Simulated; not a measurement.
# SnPbS2 (model structure): what the settings do to the optical spectrum

How far do the settings move the optical read-outs of SnPbS2 (model structure)? The cell was made here by substitution or stacking, whether or not such a phase is known. The cell given below was relaxed beforehand with the program.

Main program and level: unnamed code; DFT, PBE, plane-wave PAW, default files, scalar-relativistic, independent-particle optical response without local fields.

### Step 1. The structure

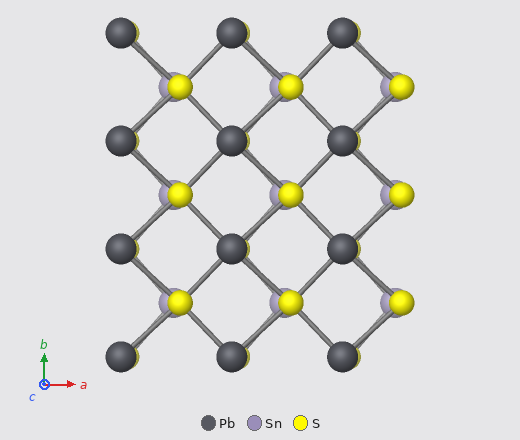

The cell as given, from above (lead dark grey, tin purple, sulfur yellow). 3×3×1 cells are drawn. Some periodic images of atoms are drawn too.

The cell holds 4 atoms: 1 Pb, 1 Sn and 2 S. Cell: a = 4.282 Å, b = 4.171 Å, c = 29.726 Å, α = 90.0°, β = 90.0°, γ = 90.0°. The Sn of the upper face replaced by Pb in a single layer of SnS. Vacuum lies along c.

### Step 2. Spectrum

The spectrum is a sum over vertical transitions between filled and empty bands at the fixed density, so many empty bands are needed.

The input, input.yaml:

```yaml
crystal:
  lattice:
    - [4.2815169519, 0.0, 0.0]
    - [0.0, 4.1709550374, 0.0]
    - [0.0, 0.0, 29.726413722]
  atoms:
    - { symbol: Pb, position: [0.0349715254, 0.0, 0.3664538512] }
    - { symbol: Sn, position: [0.5097715866, 0.5, 0.2713164415] }
    - { symbol: S, position: [0.0850927567, 0.0, 0.2769058243] }
    - { symbol: S, position: [0.5683641312, 0.5, 0.3586318693] }
  periodic: [true, true, false]
kpoints:
  mp_grid: { grid: [6, 7, 1] }
scf:
  occupations: { method: fixed }
hamiltonian:
  xc: pbe
  pseudopotentials: { kind: paw }
output:
  optics:
    e_range: [0, 15]
    de: 0.05
    sigma: 0.15
    nscf_kmesh: { grid: [11, 11, 1] }
    bands: { spectra_wanted_up_to: 15 }
```

The run is started by

```
$ dft run input.yaml --threads 4 --pin off --max-ram 8192MiB --backend cpu --events-out ev --progress --plain --runs-dir out
```

Numbers of over 12 decimals in the logs are rounded to 6 here.

Log:

```text
[...]
Crystal: 4 atoms, lattice volume = 530.855 Å³
Basis set: ecut = 420 eV, 10285 PW (Γ)
Bands: 24, of which v1, the nominal top of the filled ones, is band 20 counted from 1 (19 counted from 0)
[...]
Space group: Pm (ITA 6), of the structure as read, at distance tolerance 8.1e-5 Å
k-points: 16 of 42 (time reversal used)
[...]
preconditioner: auto → Resta (q_TF=auto, 1.773 Å⁻¹)  ε∞=1.5  [insulator: Δε(μ)=1.442 eV  Ē_g=11.905 eV  n_scr=52 (ndim 8)  ℏωp=8.8 eV  f_vac=0.760  ε∞_Penn≈1.5  vacuum switching on, ρ_ref=1.0e-2 e/Å³]
[...]
SCF 1 converged in 13 iterations: F = -19736.530621 eV  dr2 = 9.07e-13
[...]
SCF converged after 13 iterations
Free energy (F): -19736.530621 eV
[...]
Fermi energy:    -4.482430 eV
[...]
(head of the table of spectra)
# eps_inf(xx yy zz) = 3.724721 3.773303 2.293124
# eps_inf_bands = all
# eps_inf_summed_bands(xx yy zz) = 3.703987 3.752540 2.272387
# eps_inf_completed(xx yy zz) = 3.724721 3.773303 2.293124
# k_sum = mesh_cells
# eps2_relative_error = 0.0004
# eps_inf_relative_error = 0.0039
# f_sum_n_eff(xx yy zz) = 25.376481 25.372595 25.348155 of n_electrons = 40.000000
# f_sum_n_eff_momentum_only(xx yy zz) = 23.260231 23.258622 23.346954
# n_bands = 121
# n_bands_set_by = photon_energy
# valid_up_to_ev = 21.669016
# evaluated_top_ev = 46.000000
# all_electron_strengths = true
# band_completion = completed
# lanczos_steps = 6
# wanted_up_to_ev = 15.000000
# change_inside_cells = 0.0004 (estimated)
```

Wall time 3.6 min (4 threads of Intel Xeon Platinum 8488C (Sapphire Rapids), shared host); peak memory 3 GiB; 11 min of CPU time.

This step gave:

```
static polarisability along x                         : 6.445 Å
onset (0.5 % absorbance, or the direct gap if higher) : 1.595 eV
strongest absorbance peak                             : 3.185 eV
peak absorbance                                       : 22.50 %
least direct gap on the mesh                          : 1.595 eV
bands summed                                          : 121
spectra valid up to                                   : 21.67 eV
program's estimate of the k-sum error in Im epsilon   : 0.04 %
electrons in the f-sum                                : 25.38
```

The absorbance of the free sheet has structure finer than the step of the table below, so its rows give means over 0.5 eV, whole bins alone (the curve runs from 0 to 15 eV). Peaks (eV: height): E ∥ x 3.20: 22.5, 6.95: 8.61, 8.50: 9.01; E ∥ y 2.35: 15.7, 3.15: 21.1, 6.65: 9.23, 8.65: 8.49.

The absorbance of the free sheet by photon energy; means over each step:

```tsv
photon energy (eV)	E ∥ x (%)	E ∥ y (%)
0.5	0	0
1.0	0.00229	1.9e-4
1.5	1.98	1.28
2.0	5.67	6.64
2.5	12.6	13.9
3.0	19.0	18.7
3.5	18.6	18.4
4.0	12.1	12.6
4.5	10.7	10.6
5.0	8.17	8.17
5.5	6.69	7.09
6.0	5.43	6.06
6.5	7.40	8.47
7.0	7.55	7.79
7.5	6.24	5.98
8.0	6.61	6.35
8.5	8.69	7.93
9.0	7.46	7.22
9.5	6.52	6.85
10.0	6.09	5.54
10.5	5.34	4.67
11.0	5.50	5.10
11.5	4.78	4.22
12.0	4.30	4.23
12.5	3.41	3.54
13.0	2.53	2.51
13.5	2.63	2.43
14.0	2.22	2.15
14.5	1.94	1.93
```

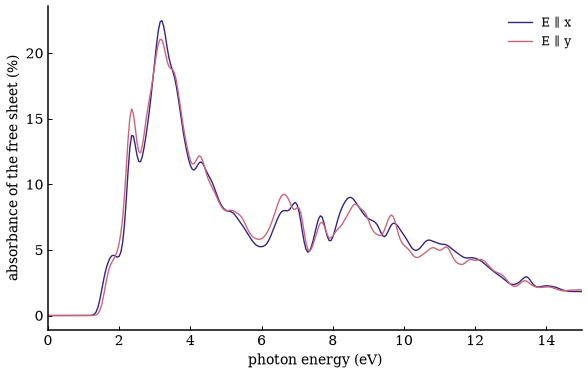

Absorbance of the free sheet against photon energy.

### Step 3. One more variant

In this try the input is made faulty on purpose, to show what that does.

input.yaml: that of step 2 with these lines changed.

```diff
@@ -15,2 +15,3 @@
   occupations: { method: fixed }
+  max_iter: 60
 hamiltonian:
@@ -18,2 +19,3 @@
   pseudopotentials: { kind: paw }
+  hubbard: { sites: [{ species: Pb, l: p, u_eff: 20.0 }] }
 output:
```

Log:

```text
Pb: projections on atomic orbitals take those of the free atom [Xe 4f14] 5d10 6s2 6p2, of charge +0.00 (hamiltonian.pseudopotentials.projection_atoms); the dataset's partial waves leave at most 2.1e-5 of an orbital's norm unspanned inside its sphere
Sn: projections on atomic orbitals take those of the free atom [Kr] 4d10 5s2 5p2, of charge +0.00 (hamiltonian.pseudopotentials.projection_atoms); the dataset's partial waves leave at most 5.0e-6 of an orbital's norm unspanned inside its sphere
S: projections on atomic orbitals take those of the free atom [Ne] 3s2 3p4, of charge +0.00 (hamiltonian.pseudopotentials.projection_atoms); the dataset's partial waves leave at most 1.6e-7 of an orbital's norm unspanned inside its sphere
Engine: dft, x86_64-unknown-linux-gnu
Pseudopotentials: kind: paw
Pseudopotential: Pb, paw, valence charge 14, recommended cutoff 420 eV (normal), Pb.paw
Pseudopotential: Sn, paw, valence charge 14, recommended cutoff 420 eV (normal), Sn.paw
Pseudopotential: S, paw, valence charge 6, recommended cutoff 420 eV (normal), S.paw
Functional definition: PBE
  parameter kappa = 0.804
  parameter beta = 0.066725
  exchange = pbe_x(kappa = kappa, mu = beta*pi^2/3)
  correlation = pbe_c(beta = beta)
Crystal: 4 atoms, lattice volume = 530.855 Å³
Basis set: ecut = 420 eV, 10285 PW (Γ)
Bands: 24, of which v1, the nominal top of the filled ones, is band 20 counted from 1 (19 counted from 0)
Symmetry: 2 space group operations
[... 1 set-up line left out ...]
k-points: 16 of 42 (time reversal used)
Non-local potential: Pb, projectors of the file, l = 0: 2, l = 1: 2, l = 2: 2, l = 3: 2
Non-local potential: Sn, projectors of the file, l = 0: 2, l = 1: 2, l = 2: 2, l = 3: 2
Non-local potential: S, projectors of the file, l = 0: 2, l = 1: 2, l = 2: 2
PAW form: soft (Blöchl's): semilocal exchange-correlation on the pseudo side does not see the compensation charge
PAW one-centre angular grid: Pb, 590 points (default); XC on 64 Gauss nodes
PAW one-centre angular grid: Sn, 590 points (default); XC on 64 Gauss nodes
PAW one-centre angular grid: S, 110 points (default); XC on 64 Gauss nodes
Initial density: superposition of atomic densities (neutral atoms: chi_scale 0, normalization atom)
Initial wavefunctions: pseudopotential atomic-orbital guess
Functional: x = pbe(κ = 0.804, μ = 0.219515), c = pbe(β = 0.066725)
SCF iter   1: F=—  HF=-19727.996544 eV  |F-HF|=—  |Δ(HF+E_count)|=         —  Δρ=2.28e-2  dr2=7.73e0  ethr=3.10e-3  ⟨swp⟩=7.4  Hψ=2003  notcnv=0  defer=29
preconditioner: auto → Resta (q_TF=auto, 1.773 Å⁻¹)  ε∞=1.4  [insulator: Δε(μ)=1.923 eV  Ē_g=15.580 eV  n_scr=52 (ndim 8)  ℏωp=10.2 eV  f_vac=0.744  ε∞_Penn≈1.4  vacuum switching on, ρ_ref=1.8e-2 e/Å³]
SCF iter   2: F=—  HF=-19727.416814 eV  |F-HF|=—  |Δ(HF+E_count)|=   5.80e-1  Δρ=9.91e-3  dr2=8.90e-1  ethr=3.10e-3  ⟨swp⟩=5.1  Hψ=1092  notcnv=0  defer=28
SCF iter   3: F=—  HF=-19727.956928 eV  |F-HF|=—  |Δ(HF+E_count)|=   5.40e-1  Δρ=5.73e-3  dr2=1.46e0  ethr=2.23e-3  ⟨swp⟩=4.6  Hψ=989  notcnv=0  defer=27
SCF iter   4: F=—  HF=-19728.064908 eV  |F-HF|=—  |Δ(HF+E_count)|=   1.08e-1  Δρ=3.63e-3  dr2=8.83e-1  ethr=2.23e-3  ⟨swp⟩=5.6  Hψ=1015  notcnv=0  defer=31
SCF iter   5: F=—  HF=-19728.024564 eV  |F-HF|=—  |Δ(HF+E_count)|=   4.03e-2  Δρ=1.43e-3  dr2=5.45e-2  ethr=2.21e-3  ⟨swp⟩=3.1  Hψ=622  notcnv=0  defer=29
SCF iter   6: F=—  HF=-19728.036593 eV  |F-HF|=—  |Δ(HF+E_count)|=   1.20e-2  Δρ=3.70e-4  dr2=1.27e-3  ethr=1.36e-4  ⟨swp⟩=3.9  Hψ=740  notcnv=0  defer=32
SCF iter   7: F=—  HF=-19728.037503 eV  |F-HF|=—  |Δ(HF+E_count)|=   9.10e-4  Δρ=1.63e-4  dr2=2.12e-4  ethr=3.18e-6  ⟨swp⟩=5.0  Hψ=944  notcnv=0  defer=32
SCF iter   8: F=—  HF=-19728.037490 eV  |F-HF|=—  |Δ(HF+E_count)|=   1.34e-5  Δρ=4.84e-5  dr2=1.14e-5  ethr=5.30e-7  ⟨swp⟩=2.4  Hψ=727  notcnv=0  defer=32
SCF iter   9: F=—  HF=-19728.037497 eV  |F-HF|=—  |Δ(HF+E_count)|=   6.83e-6  Δρ=1.12e-5  dr2=1.19e-6  ethr=2.84e-8  ⟨swp⟩=3.1  Hψ=855  notcnv=0  defer=32
SCF iter  10: F=—  HF=-19728.037480 eV  |F-HF|=—  |Δ(HF+E_count)|=   1.73e-5  Δρ=3.80e-6  dr2=1.33e-7  ethr=2.97e-9  ⟨swp⟩=3.0  Hψ=817  notcnv=0  defer=32
SCF iter  11: F=—  HF=-19728.037480 eV  |F-HF|=—  |Δ(HF+E_count)|=   3.59e-8  Δρ=1.68e-6  dr2=3.37e-8  ethr=3.33e-10  ⟨swp⟩=2.9  Hψ=794  notcnv=0  defer=32
SCF iter  12: F=—  HF=-19728.037480 eV  |F-HF|=—  |Δ(HF+E_count)|=   3.03e-9  Δρ=4.22e-7  dr2=3.24e-9  ethr=8.42e-11  ⟨swp⟩=2.8  Hψ=764  notcnv=0  defer=32
SCF iter  13: F=—  HF=-19728.037480 eV  |F-HF|=—  |Δ(HF+E_count)|=   1.73e-9  Δρ=2.62e-7  dr2=3.53e-9  ethr=8.10e-12  ⟨swp⟩=3.8  Hψ=933  notcnv=0  defer=32
SCF iter  14: F=—  HF=-19728.037480 eV  |F-HF|=—  |Δ(HF+E_count)|=  3.09e-10  Δρ=1.26e-7  dr2=1.70e-10  ethr=8.10e-12  ⟨swp⟩=2.0  Hψ=461  notcnv=0  defer=32
SCF iter  15: F=—  HF=-19728.037480 eV  |F-HF|=—  |Δ(HF+E_count)|=  1.82e-11  Δρ=3.41e-8  dr2=1.49e-11  ethr=1.00e-12  ⟨swp⟩=2.8  Hψ=619  notcnv=0  defer=32
SCF iter  16: F=-19728.037480 eV  HF=-19728.037480 eV  |F-HF|=7.28e-12  |Δ(HF+E_count)|=  1.82e-11  Δρ=1.50e-8  dr2=2.24e-12  ethr=1.00e-12  ⟨swp⟩=18.0  Hψ=3127  notcnv=0
SCF 1 converged in 16 iterations: F = -19728.037480 eV  dr2 = 2.24e-12
[...]
NSCF: frozen V_eff on 36 k-points
```

Run time: 5.2 min. Hardware: 4 threads; peak memory 2.8 GiB.

The run was cut off at the time limit after its SCF cycle had converged; no result of it is taken.

The fault put into the input: an enormous or negative U (hamiltonian.hubbard).

The base run's input doesn't have this fault.

### Step 4. Second-order susceptibility

Perturbation theory gives the static χ(2) as a third derivative of the energy, with local fields and without empty bands; it vanishes with a centre of inversion.

This step: DFT, PBE, plane-wave PAW, default files, scalar-relativistic, static second-order response by perturbation theory.

input.yaml, the sections that differ from step 3:

```yaml
scf:
  occupations: { method: fixed }
hamiltonian:
  xc: pbe
  pseudopotentials: { kind: paw }
dielectric:
  raman: true
# crystal, kpoints: as in step 3
# output: removed
```

Log:

```text
[... 10 set-up lines left out ...]
Crystal: 4 atoms, lattice volume = 530.855 Å³
Basis set: ecut = 420 eV, 10285 PW (Γ), exchange–correlation on 60×60×400 points (8 copies of the dense FFT grid, shifted against one another)
Bands: 24, of which v1, the nominal top of the filled ones, is band 20 counted from 1 (19 counted from 0)
[... 1 set-up line left out ...]
k-points: 22 of 42 (irreducible under 1 space group operation, time reversal used)
[... 7 set-up lines left out ...]
Initial density: superposition of atomic densities (neutral atoms: chi_scale 0, normalization atom), corrected by the library's trained network
[... 2 set-up lines left out ...]
SCF iter   1: F=—  HF=-19736.535373 eV  |F-HF|=—  |Δ(HF+E_count)|=         —  Δρ=1.00e-3  dr2=3.75e-2  ethr=1.77e-3  ⟨swp⟩=7.7  Hψ=2932  notcnv=0  defer=44
preconditioner: auto → Resta (q_TF=auto, 1.773 Å⁻¹)  ε∞=1.5  [insulator: Δε(μ)=1.442 eV  Ē_g=11.905 eV  n_scr=52 (ndim 8)  ℏωp=8.8 eV  f_vac=0.760  ε∞_Penn≈1.5  vacuum switching on, ρ_ref=1.0e-2 e/Å³]
SCF iter   2: F=—  HF=-19736.542143 eV  |F-HF|=—  |Δ(HF+E_count)|=   6.77e-3  Δρ=1.29e-3  dr2=1.01e-1  ethr=9.38e-5  ⟨swp⟩=5.6  Hψ=1454  notcnv=0  defer=44
SCF iter   3: F=—  HF=-19736.530566 eV  |F-HF|=—  |Δ(HF+E_count)|=   1.16e-2  Δρ=3.00e-4  dr2=2.34e-3  ethr=9.38e-5  ⟨swp⟩=4.5  Hψ=803  notcnv=0  defer=44
SCF iter   4: F=—  HF=-19736.530558 eV  |F-HF|=—  |Δ(HF+E_count)|=   8.00e-6  Δρ=1.30e-4  dr2=1.45e-4  ethr=5.85e-6  ⟨swp⟩=4.0  Hψ=1209  notcnv=0  defer=44
SCF iter   5: F=—  HF=-19736.530563 eV  |F-HF|=—  |Δ(HF+E_count)|=   5.54e-6  Δρ=4.31e-5  dr2=8.77e-6  ethr=3.63e-7  ⟨swp⟩=3.6  Hψ=1328  notcnv=0  defer=44
SCF iter   6: F=—  HF=-19736.530565 eV  |F-HF|=—  |Δ(HF+E_count)|=   2.44e-6  Δρ=1.40e-5  dr2=2.05e-6  ethr=2.19e-8  ⟨swp⟩=2.4  Hψ=1000  notcnv=0  defer=44
SCF iter   7: F=—  HF=-19736.530544 eV  |F-HF|=—  |Δ(HF+E_count)|=   2.14e-5  Δρ=5.29e-6  dr2=3.52e-7  ethr=5.12e-9  ⟨swp⟩=3.7  Hψ=1154  notcnv=0  defer=44
SCF iter   8: F=—  HF=-19736.530544 eV  |F-HF|=—  |Δ(HF+E_count)|=   1.77e-8  Δρ=1.41e-6  dr2=1.13e-8  ethr=8.80e-10  ⟨swp⟩=3.4  Hψ=1130  notcnv=0  defer=44
SCF iter   9: F=—  HF=-19736.530544 eV  |F-HF|=—  |Δ(HF+E_count)|=   1.81e-8  Δρ=5.09e-7  dr2=1.47e-9  ethr=2.83e-11  ⟨swp⟩=3.2  Hψ=1063  notcnv=0  defer=44
SCF iter  10: F=—  HF=-19736.530544 eV  |F-HF|=—  |Δ(HF+E_count)|=   3.69e-9  Δρ=1.44e-7  dr2=1.07e-10  ethr=3.66e-12  ⟨swp⟩=3.0  Hψ=1108  notcnv=0  defer=44
SCF iter  11: F=-19736.530544 eV  HF=-19736.530544 eV  |F-HF|=1.46e-11  |Δ(HF+E_count)|=  5.09e-10  Δρ=3.00e-8  dr2=5.10e-12  ethr=1.00e-12  ⟨swp⟩=12.8  Hψ=2467  notcnv=0
SCF 1 converged in 11 iterations: F = -19736.530544 eV  dr2 = 5.10e-12
[...]
NSCF: frozen V_eff on 2 k-points
DFPT response loops at Γ: preconditioner auto → none (the input reference at scf.mixing.eps_inf says where Resta's filter doesn't serve); β = 0.50; Broyden in place of MSR1
── the response to a field inside a basis, on 12×12×2 k-points: an SCF that follows is theirs, and a resumed run solves both again ──
Bands: 21, of which v1, the nominal top of the filled ones, is band 20 counted from 1 (19 counted from 0)
k-points: 72 of 288 (time reversal used)
[...]
Eigensolver: Dense (72 Hₖ)
[...]
SCF 1 converged in 7 iterations: F = -19736.519713 eV  dr2 = 9.42e-11
DFPT response loops at Γ: mixed as the last ones told, above
DFPT response loops at Γ: mixed as the last ones told, above
```

The job ended after 25 min (4 threads; peak memory 2.9 GiB).

The run was cut off at the time limit after its SCF cycle had converged; no result of it is taken.

### Step 5. Outcome

- static polarisability along x: 6.45 Å
- onset (0.5 % absorbance, or the direct gap if higher): 1.60 eV
- strongest absorbance peak: 3.18 eV
- peak absorbance: 22.5 %

Lines 0.15 eV wide carry a tail of absorption under the direct gap, past the threshold already at 1.39 eV. Excitons and phonon-assisted transitions are missing, and so are local fields; PBE gaps are as a rule too small, which pulls the onset down and the polarisability up, while the missing spin-orbit coupling works the other way with such heavy atoms. In the base run ε includes the program's bounded estimate of what the bands above those summed add. Spin-orbit coupling is left out although heavy atoms are present. In the base run the cell is 29.7 Å high, and the in-plane polarisability is (ε − 1) times that height over 4π; a run in another cell uses its own height. Besides steps told in other documents, this task had 2 steps that ran out of time; those not told in a step above aren't shown.

[Logs are printed without paths, hosts, clocks, repeated set-up lines and the standing remarks that a program may print on its own settings, such as how far it seeks lower states.]

[Hosts, paths, dates, database ids (printed as entryN), source tags and the programs' standing remarks are cut or masked in the printed files.]
